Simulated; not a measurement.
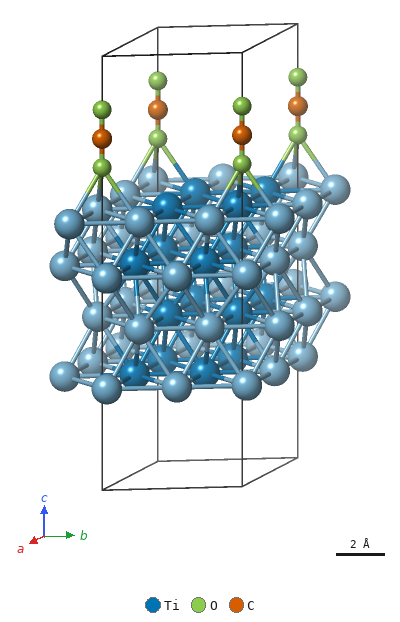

The starting structure (ball-and-stick view of the cell of the calculation, with the vacuum cut short, seen slightly off an axis; neighbours outside the cell are drawn fainter). An atom can appear more than once, as a periodic image.

# Geometry relaxation, with input and output: Ti$_{16}$CO$_{2}$ (part 1 of 3)

System: Ti$_{16}$CO$_{2}$ (slab, 19 atoms in the cell).
Method: DFT PBE, scalar-relativistic, plane waves, PAW, no spin polarisation.

The structure derives from an entry of the Crystallography Open Database. The input holds or restrains some coordinates. Forces given for the steps count only the free coordinates. It belongs to a series of runs on one base structure; here: 1 CO2 a cell, upright, over a hollow Ti-Ti-Ti site.

## The program's output
```
Engine: dft, x86_64-unknown-linux-gnu
Pseudopotentials: kind: paw
Pseudopotential: Ti, paw, valence charge 12, recommended cutoff 420 eV (normal), Ti.paw
Pseudopotential: O, paw, valence charge 6, recommended cutoff 420 eV (normal), O.paw
Pseudopotential: C, paw, valence charge 4, recommended cutoff 420 eV (normal), C.paw
Functional definition: PBE
  parameter kappa = 0.804
  parameter beta = 0.06672455060314922
  exchange = pbe_x(kappa = kappa, mu = beta*pi^2/3)
  correlation = pbe_c(beta = beta)
Crystal: 19 atoms, lattice volume = 821.083 Å³
Basis set: ecut = 420 eV, 16015 PW (Γ), exchange–correlation on 80×80×384 points (8 copies of the dense FFT grid, shifted against one another)
Bands: 125, of which v1, the nominal top of the filled ones, is band 104 counted from 1 (103 counted from 0)
Symmetry: 6 space group operations
Space group: P3m1 (ITA 156), of the structure as read, at distance tolerance 9.4e-5 Å
k-points: 4 of 16 (time reversal used)
Non-local potential: Ti, projectors of the file, l = 0: 3, l = 1: 2, l = 2: 3, l = 3: 1
Non-local potential: O, projectors of the file, l = 0: 2, l = 1: 2, l = 2: 1
Non-local potential: C, projectors of the file, l = 0: 2, l = 1: 2, l = 2: 1
PAW form: soft (Blöchl's): semilocal exchange-correlation on the pseudo side does not see the compensation charge
PAW one-centre angular grid: Ti, 590 points (default); XC on 64 Gauss nodes
PAW one-centre angular grid: O, 110 points (default); XC on 64 Gauss nodes
PAW one-centre angular grid: C, 110 points (default); XC on 64 Gauss nodes
Initial density: superposition of atomic densities (neutral atoms: chi_scale 0, normalization atom), corrected by the library's trained network
Initial wavefunctions: pseudopotential atomic-orbital guess
Functional: x = pbe(κ = 0.804, μ = 0.2195149727645171), c = pbe(β = 0.06672455060314922)
SCF iter   1: F=—  HF=-41371.635902 eV  |F-HF|=—  |Δ(HF+E_count)|=         —  Δρ=8.80e-3  dr2=3.82e0  ethr=1.77e-3  p=-0.081 e·Å  D=-1.79e-2 V/Å  ΔV_dip=0.49 eV  dr2_dipole=7.91e-1  V_vac-E_F(+/−)=4.57/4.08 eV  ⟨swp⟩=10.0  Hψ=2380  notcnv=0
efield: sawtooth ramp at fractional position 0.9820 (placed from the atoms, in the widest stretch of the axis that holds none; the zero of the levels goes with the place), width 0.0400; the density the first Hamiltonian is built on has a dipole p = -0.081 e·Å; the dipole correction subtracts the counter field D = -1.79e-2 V/Å, which shifts the + side's vacuum level by +0.49 eV against the − side's; the planar-averaged density in the ramp window peaks in size at 9.3e-5 e/Å³
preconditioner: auto → LDOS  [metal: Δε(μ)=0.039 eV  Ē_g=3.144 eV  σ=0.100 eV  W_gap=0.21  n_scr=126 (ndim 8)  ℏωp=11.3 eV  f_vac=0.554  D(μ)=30.82/eV (n_scr^D=268)  β→1.0]
SCF iter   2: F=—  HF=-41371.496418 eV  |F-HF|=—  |Δ(HF+E_count)|=   1.39e-1  Δρ=6.76e-3  dr2=1.02e0  ethr=1.77e-3  p=0.040 e·Å  D=8.90e-3 V/Å  ΔV_dip=-0.24 eV  dr2_dipole=5.33e-2  V_vac-E_F(+/−)=4.18/4.42 eV  ⟨swp⟩=3.8  Hψ=830  notcnv=0  defer=12
SCF iter   3: F=—  HF=-41371.463673 eV  |F-HF|=—  |Δ(HF+E_count)|=   3.27e-2  Δρ=2.98e-3  dr2=1.22e-1  ethr=4.89e-4  p=0.070 e·Å  D=1.55e-2 V/Å  ΔV_dip=-0.42 eV  dr2_dipole=5.79e-4  V_vac-E_F(+/−)=3.98/4.40 eV  ⟨swp⟩=2.2  Hψ=717  notcnv=0  defer=13
SCF iter   4: F=—  HF=-41371.448399 eV  |F-HF|=—  |Δ(HF+E_count)|=   1.53e-2  Δρ=1.17e-3  dr2=3.77e-2  ethr=5.86e-5  p=0.082 e·Å  D=1.80e-2 V/Å  ΔV_dip=-0.49 eV  dr2_dipole=2.23e-3  V_vac-E_F(+/−)=3.94/4.44 eV  ⟨swp⟩=2.0  Hψ=662  notcnv=0  defer=10
SCF iter   5: F=—  HF=-41371.448832 eV  |F-HF|=—  |Δ(HF+E_count)|=   4.32e-4  Δρ=6.98e-4  dr2=1.52e-2  ethr=1.81e-5  p=0.097 e·Å  D=2.14e-2 V/Å  ΔV_dip=-0.59 eV  dr2_dipole=2.75e-3  V_vac-E_F(+/−)=3.88/4.46 eV  ⟨swp⟩=2.8  Hψ=652  notcnv=0  defer=10
SCF iter   6: F=—  HF=-41371.448720 eV  |F-HF|=—  |Δ(HF+E_count)|=   1.12e-4  Δρ=2.07e-4  dr2=6.31e-4  ethr=7.33e-6  p=0.102 e·Å  D=2.24e-2 V/Å  ΔV_dip=-0.61 eV  dr2_dipole=1.38e-5  V_vac-E_F(+/−)=3.86/4.48 eV  ⟨swp⟩=2.2  Hψ=643  notcnv=0  defer=10
SCF iter   7: F=—  HF=-41371.448793 eV  |F-HF|=—  |Δ(HF+E_count)|=   7.27e-5  Δρ=7.22e-5  dr2=8.04e-5  ethr=3.03e-7  p=0.104 e·Å  D=2.29e-2 V/Å  ΔV_dip=-0.63 eV  dr2_dipole=1.90e-7  V_vac-E_F(+/−)=3.85/4.48 eV  ⟨swp⟩=3.5  Hψ=821  notcnv=0  defer=12
SCF iter   8: F=-41371.448809 eV  HF=-41371.448820 eV  |F-HF|=1.06e-5  |Δ(HF+E_count)|=   2.70e-5  Δρ=3.42e-5  dr2=2.29e-5  ethr=1.92e-8  p=0.104 e·Å  D=2.29e-2 V/Å  ΔV_dip=-0.63 eV  dr2_dipole=4.29e-6  V_vac-E_F(+/−)=3.85/4.48 eV  ⟨swp⟩=64.8  Hψ=6880  notcnv=0
the search or the solves at the SCF's close seem to have found levels that the self-consistency loop had missed (the run counts 1). By its estimate they hold under 1e-12 electrons; where the run keeps them, the occupations were computed again with them
SCF 1 converged in 8 iterations: F = -41371.448809 eV  dr2 = 2.29e-5
  greatest PAW one-centre occupation: 0.999 electrons in one spin orbital (limit 2), on the Ti atom at site 9 (counted from 0), in its partial waves of l = 0
relax step   1: F+E_penalty+E_count = -41371.44880919 eV  Δ(F+E_penalty+E_count) = +0.000e0 eV  max|allowed force component| = 5.740e0 eV/Å  Δτ_max = 0.0000 Å  (8 SCF iters, dr2 threshold 4.00e-5 eV, accepted)
Initial density: handed on by an earlier stage of this run
Initial wavefunctions: those handed on with the density
iter 1 solved again at ethr=6.42e-4 eV; its pass at ethr=3.10e-3 eV (dr2=1.34e0 eV) is discarded
SCF iter   1: F=—  HF=-41372.051976 eV  |F-HF|=—  |Δ(HF+E_count)|=         —  Δρ=8.18e-3  dr2=1.67e0  ethr=6.42e-4  p=0.104 e·Å  D=2.29e-2 V/Å  ΔV_dip=-0.63 eV  dr2_dipole=1.56e-1  V_vac-E_F(+/−)=3.86/4.48 eV  ⟨swp⟩=2.0  Hψ=1580  notcnv=0  defer=19
efield: sawtooth ramp at fractional position 0.9820 (handed on by an earlier solve), width 0.0400; the density the first Hamiltonian is built on has a dipole p = 0.104 e·Å; the dipole correction subtracts the counter field D = 2.29e-2 V/Å, which shifts the + side's vacuum level by -0.63 eV against the − side's; the planar-averaged density in the ramp window peaks in size at 6.8e-6 e/Å³
eigensolver tolerance schedule calibrated: the retry pair's looser diagonalisation under-reported the residual by θ = 0.20 (0.29/decade); ethr = c·dr2/N_el runs at the constant in force after the calibration composes with the one it found (an armed cap, an earlier calibration), c = 1.2e-2
preconditioner: auto → LDOS  [metal: Δε(μ)=0.024 eV  Ē_g=3.324 eV  σ=0.100 eV  W_gap=0.13  n_scr=126 (ndim 8)  ℏωp=11.3 eV  f_vac=0.550  D(μ)=33.05/eV (n_scr^D=292)  β→1.0]
SCF iter   2: F=—  HF=-41371.894204 eV  |F-HF|=—  |Δ(HF+E_count)|=   1.58e-1  Δρ=4.61e-3  dr2=2.57e-1  ethr=9.52e-5  p=0.171 e·Å  D=3.77e-2 V/Å  ΔV_dip=-1.04 eV  dr2_dipole=6.78e-3  V_vac-E_F(+/−)=3.45/4.49 eV  ⟨swp⟩=3.5  Hψ=1191  notcnv=0  defer=19
SCF iter   3: F=—  HF=-41371.888813 eV  |F-HF|=—  |Δ(HF+E_count)|=   5.39e-3  Δρ=1.53e-3  dr2=6.15e-2  ethr=1.47e-5  p=0.135 e·Å  D=2.97e-2 V/Å  ΔV_dip=-0.82 eV  dr2_dipole=8.61e-3  V_vac-E_F(+/−)=3.67/4.49 eV  ⟨swp⟩=3.2  Hψ=1219  notcnv=0  defer=18
SCF iter   4: F=—  HF=-41371.884457 eV  |F-HF|=—  |Δ(HF+E_count)|=   4.36e-3  Δρ=5.50e-4  dr2=7.11e-3  ethr=3.51e-6  p=0.136 e·Å  D=3.00e-2 V/Å  ΔV_dip=-0.82 eV  dr2_dipole=1.58e-3  V_vac-E_F(+/−)=3.67/4.49 eV  ⟨swp⟩=3.0  Hψ=863  notcnv=0  defer=18
SCF iter   5: F=—  HF=-41371.884212 eV  |F-HF|=—  |Δ(HF+E_count)|=   2.44e-4  Δρ=2.46e-4  dr2=6.53e-4  ethr=4.06e-7  p=0.137 e·Å  D=3.01e-2 V/Å  ΔV_dip=-0.83 eV  dr2_dipole=9.73e-6  V_vac-E_F(+/−)=3.66/4.49 eV  ⟨swp⟩=3.2  Hψ=772  notcnv=0  defer=18
SCF iter   6: F=-41371.884198 eV  HF=-41371.884205 eV  |F-HF|=6.82e-6  |Δ(HF+E_count)|=   7.66e-6  Δρ=8.03e-5  dr2=5.12e-5  ethr=5.71e-9  p=0.138 e·Å  D=3.05e-2 V/Å  ΔV_dip=-0.84 eV  dr2_dipole=1.67e-6  V_vac-E_F(+/−)=3.65/4.49 eV  ⟨swp⟩=32.5  Hψ=5401  notcnv=0
SCF 2 converged in 6 iterations: F = -41371.884198 eV  dr2 = 5.12e-5
relax step   2: F+E_penalty+E_count = -41371.88419803 eV  Δ(F+E_penalty+E_count) = -4.354e-1 eV  max|allowed force component| = 1.372e0 eV/Å  Δτ_max = 0.1000 Å  (6 SCF iters, dr2 threshold 1.00e-4 eV, accepted)
[... from here on the SCF iterations and repeated set-up lines of each step are left out, up to the last step ...]
SCF 3 converged in 6 iterations: F = -41371.902323 eV  dr2 = 9.05e-5
relax step   3: F+E_penalty+E_count = -41371.90232314 eV  Δ(F+E_penalty+E_count) = -1.813e-2 eV  max|allowed force component| = 5.274e-1 eV/Å  Δτ_max = 0.0817 Å  (6 SCF iters, dr2 threshold 1.00e-4 eV, accepted)
SCF 4 converged in 7 iterations: F = -41371.910050 eV  dr2 = 3.08e-6
relax step   4: F+E_penalty+E_count = -41371.91005009 eV  Δ(F+E_penalty+E_count) = -7.727e-3 eV  max|allowed force component| = 1.225e-1 eV/Å  Δτ_max = 0.0172 Å  (7 SCF iters, dr2 threshold 1.74e-5 eV, accepted)
SCF 5 converged in 9 iterations: F = -41371.911860 eV  dr2 = 5.71e-9
relax step   5: F+E_penalty+E_count = -41371.91186005 eV  Δ(F+E_penalty+E_count) = -1.810e-3 eV  max|allowed force component| = 8.018e-2 eV/Å  Δτ_max = 0.0432 Å  (9 SCF iters, accepted)
SCF 6 converged in 8 iterations: F = -41371.914229 eV  dr2 = 4.26e-8
relax step   6: F+E_penalty+E_count = -41371.91422900 eV  Δ(F+E_penalty+E_count) = -2.369e-3 eV  max|allowed force component| = 1.135e-1 eV/Å  Δτ_max = 0.0496 Å  (8 SCF iters, accepted)
SCF 7 converged in 6 iterations: F = -41371.916736 eV  dr2 = 4.87e-6
relax step   7: F+E_penalty+E_count = -41371.91673637 eV  Δ(F+E_penalty+E_count) = -2.507e-3 eV  max|allowed force component| = 1.182e-1 eV/Å  Δτ_max = 0.0491 Å  (6 SCF iters, dr2 threshold 5.52e-6 eV, accepted)
SCF 8 converged in 6 iterations: F = -41371.918827 eV  dr2 = 4.13e-6
relax step   8: F+E_penalty+E_count = -41371.91882717 eV  Δ(F+E_penalty+E_count) = -2.091e-3 eV  max|allowed force component| = 1.095e-1 eV/Å  Δτ_max = 0.0424 Å  (6 SCF iters, dr2 threshold 1.40e-5 eV, accepted)
SCF 9 converged in 8 iterations: F = -41371.920801 eV  dr2 = 2.11e-7
relax step   9: F+E_penalty+E_count = -41371.92080089 eV  Δ(F+E_penalty+E_count) = -1.974e-3 eV  max|allowed force component| = 9.440e-2 eV/Å  Δτ_max = 0.1931 Å  (8 SCF iters, dr2 threshold 1.03e-5 eV, accepted)
SCF 10 converged in 6 iterations: F = -41371.921007 eV  dr2 = 1.04e-6
relax step  10: F+E_penalty+E_count = -41371.92100676 eV  Δ(F+E_penalty+E_count) = -2.059e-4 eV  max|allowed force component| = 6.265e-2 eV/Å  Δτ_max = 0.0093 Å  (6 SCF iters, dr2 threshold 6.62e-6 eV, accepted)
SCF 11 converged in 6 iterations: F = -41371.922228 eV  dr2 = 1.31e-6
relax step  11: F+E_penalty+E_count = -41371.92222813 eV  Δ(F+E_penalty+E_count) = -1.221e-3 eV  max|allowed force component| = 7.076e-3 eV/Å  Δτ_max = 0.0402 Å  (6 SCF iters, dr2 threshold 1.73e-6 eV, accepted)
iter 1 solved again at ethr=6.51e-10 eV; its pass at ethr=3.10e-3 eV (dr2=1.35e-6 eV) is discarded
SCF iter   1: F=—  HF=-41371.922208 eV  |F-HF|=—  |Δ(HF+E_count)|=         —  Δρ=1.22e-5  dr2=1.35e-6  ethr=6.51e-10  p=0.159 e·Å  D=3.49e-2 V/Å  ΔV_dip=-0.96 eV  dr2_dipole=6.87e-10  V_vac-E_F(+/−)=3.53/4.49 eV  ⟨swp⟩=1.0  Hψ=1184  notcnv=0
efield: sawtooth ramp at fractional position 0.9820 (handed on by an earlier solve), width 0.0400; the density the first Hamiltonian is built on has a dipole p = 0.159 e·Å; the dipole correction subtracts the counter field D = 3.49e-2 V/Å, which shifts the + side's vacuum level by -0.96 eV against the − side's; the planar-averaged density in the ramp window peaks in size at 6.3e-6 e/Å³
preconditioner: auto → LDOS  [metal: Δε(μ)=0.025 eV  Ē_g=3.380 eV  σ=0.100 eV  W_gap=0.14  n_scr=126 (ndim 8)  ℏωp=11.3 eV  f_vac=0.553  D(μ)=30.62/eV (n_scr^D=256)  β→1.0]
SCF iter   2: F=—  HF=-41371.922229 eV  |F-HF|=—  |Δ(HF+E_count)|=   2.12e-5  Δρ=1.83e-5  dr2=2.84e-6  ethr=6.48e-10  p=0.158 e·Å  D=3.49e-2 V/Å  ΔV_dip=-0.96 eV  dr2_dipole=1.10e-8  V_vac-E_F(+/−)=3.53/4.49 eV  ⟨swp⟩=3.0  Hψ=695  notcnv=0
SCF iter   3: F=-41371.922229 eV  HF=-41371.922229 eV  |F-HF|=2.06e-8  |Δ(HF+E_count)|=   2.70e-7  Δρ=2.94e-6  dr2=7.49e-8  ethr=4.81e-11  p=0.159 e·Å  D=3.49e-2 V/Å  ΔV_dip=-0.96 eV  dr2_dipole=1.20e-9  V_vac-E_F(+/−)=3.53/4.49 eV  ⟨swp⟩=11.2  Hψ=3571  notcnv=0
SCF 12 converged in 3 iterations: F = -41371.922229 eV  dr2 = 7.49e-8
relax step  12: F+E_penalty+E_count = -41371.92222900 eV  Δ(F+E_penalty+E_count) = -8.672e-7 eV  max|allowed force component| = 7.352e-3 eV/Å  Δτ_max = 0.0000 Å  (3 SCF iters, accepted)
```

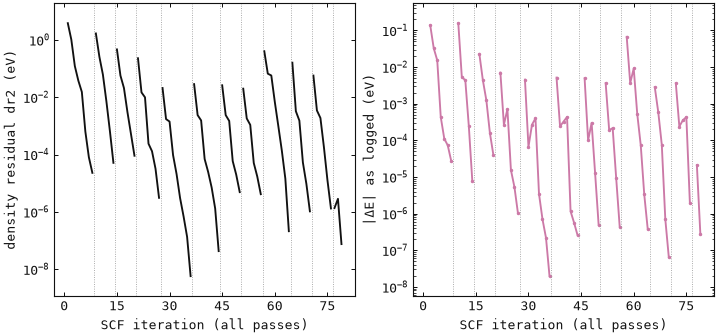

Convergence of the self-consistent field: density residual dr2 and size of the energy change against the SCF iteration. The dotted lines part the SCF passes of the relaxation: geometry steps, rejected trials and re-solves on a re-selected basis. The 12 passes take 3 to 9 iterations each, 79 in all.

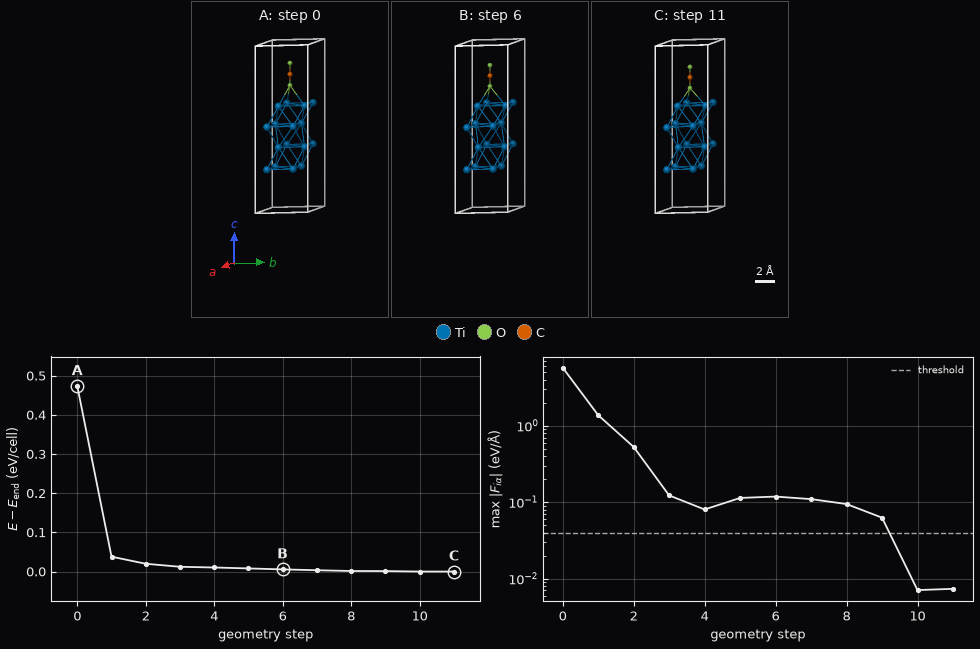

Frames of the restrained relaxation (ball-and-stick view of the cell of the calculation, with the vacuum cut short (origin shifted), seen slightly off an axis) above the curves, on which the letters mark them (the first geometry is step 0 here and step 1 in the log).

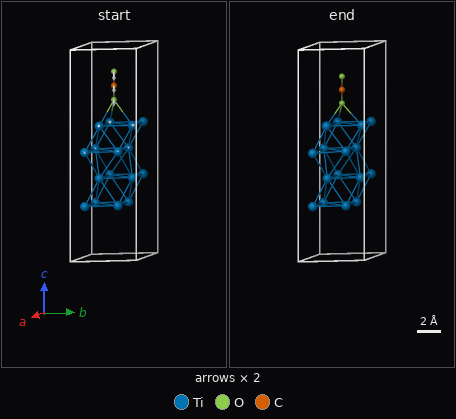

Before (left) and after (right) the restrained relaxation, at one scale (ball-and-stick view of the cell of the calculation, with the vacuum cut short (origin shifted), seen slightly off an axis). The white arrows give the displacements, magnified 2 times. The atom that moves furthest is O17 (0.43 Å). By element the largest moves are O 0.43 Å, C 0.35 Å, Ti 0.11 Å. The cell stays as it was. Among the contacts that change: Ti13–Ti14 2.938 → 3.125 Å, Ti13–O19 2.762 → 2.591 Å, O17–C18 1.238 → 1.160 Å, Ti5–Ti10 2.945 → 2.886 Å. Among the angles that change: Ti13–O19–Ti14 64.3° → 74.2°, Ti13–O19–C18 142.1° → 135.9°. The energy falls by 0.473 eV per cell of the calculation in 11 geometry steps. Largest force component: 5.7 eV/Å at the start, 0.0074 eV/Å at the end. (Atoms are counted from 1 in the order of the input.)

```
WARN: The output density's exchange-correlation potential varies sharply where the density is thin. Do not read a vacuum level from v_tot or v_xc, or from such a field of the output density. On a cell that repeats whose density bears no net charge and no dipole along the vacuum's axis use v_es (v_loc + v_h of the components); under efield.dipole_correction with no amplitude use v_es + v_field, which holds any external_charges[].barrier, or the levels of the report's work_function block, which leave it out; under a non-zero efield.amplitude the vacuum is tilted and has no level; on a cell that repeats and bears such a dipole with no correction it is tilted too, and efield.dipole_correction with no amplitude gives each side of its ramp a level where efield: is served; in a cell that repeats whose density bears a net charge (total_charge, or a fill off its count) it is curved and has none; of a slab under crystal.periodic whose density bears no net charge use v_es, which has a level on each side, short of where the two are joined; of another it falls or rises all the way out and has none; of a slab beside external_charges read slab_vacuum_level instead, which it has where they leave it neutral. The grid or the basis barely resolves most such structure, and the values can differ between equally converged runs; as a rule a tighter scf.convergence.dr2_threshold does not remove it. Where the density itself ripples (under the LDA too) a higher basis.ecutwfc lessens it. The files hold the spikes' plane waves up to the density's cutoff. Files: v_tot_of_output_density and the like, and their columns of v_z.tsv (output.write_potential); v_xc_of_output_density and the like, and their columns of v_comp_z.tsv (output.write_potential_components). Measured: with its Gaussian average of σ = 0.25 Å subtracted twice, the exchange-correlation potential is over 0.1 eV at 576 of the grid points where the equally averaged density (valence and model cores) is under 1e-3 e/Å³, and 0.174 eV at the most among them, at an averaged density of 8.8e-4 e/Å³. The input density's (outcome.potential() and, of a run that writes arrays, v_tot and v_xc) is over 0.1 eV, so measured, at 561 points of its own thin density, 0.174 eV at the most. See output.write_potential in the manual, Limitations
SCF converged after 3 iterations
Free energy (F): -41371.922229 eV
Harris-Foulkes:  -41371.922229 eV  (|F-HF|=2.06e-8)
```

Run time: the PBE relaxation behind this (19 atoms in its input) needed 3.1 min of wall time on 4 threads of AMD EPYC 7R43 (Zen 3), with a peak memory of 1.9 GiB. Launch command: `dft run input.yaml --threads 4 --pin off --max-ram 10240MiB --backend cpu --events-out ev --progress --plain --runs-dir out`. The host was shared, so the time is rough. The program was a development build.
